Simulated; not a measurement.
# Which axis? Three views of CoTe₂

CoTe₂, orthorhombic, space group Pnnm (No. 58), a = 5.345 Å, b = 6.304 Å and c = 3.924 Å. Cell and atoms were relaxed with PBE.

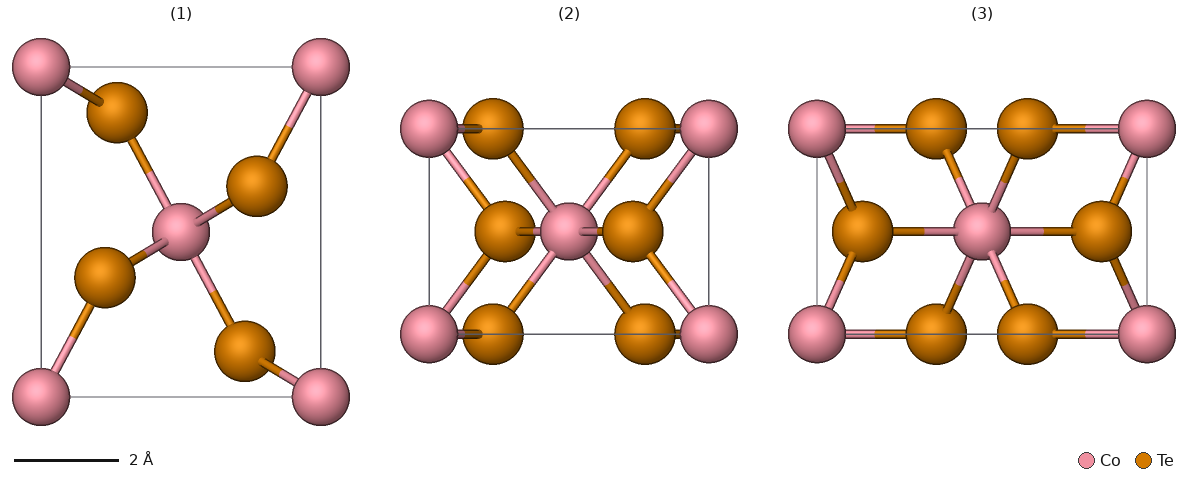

**Panel (1) looks down which axis?** Down c: its outline is spanned by a and b (5.34 by 6.30 Å), which the scale bar confirms.

**Panel (2) looks down which axis?** Down b: its outline is spanned by a and c (5.34 by 3.92 Å), which the scale bar confirms.

**Panel (3) looks down which axis?** Down a: its outline is spanned by b and c (6.30 by 3.92 Å), which the scale bar confirms.

Atoms that lie behind one another merge in such a view: the 15 balls drawn show at 11 places down a, 11 places down b and 9 places down c.

The run (cell relaxation, PBE, spin-polarised, CoTe2, 6 atoms, k-mesh 7×6×10, cutoff 420 eV) took 2.8 min on 4 threads of Intel Xeon Platinum 8259CL at 2.50GHz (Skylake/Cascade Lake), shared host.
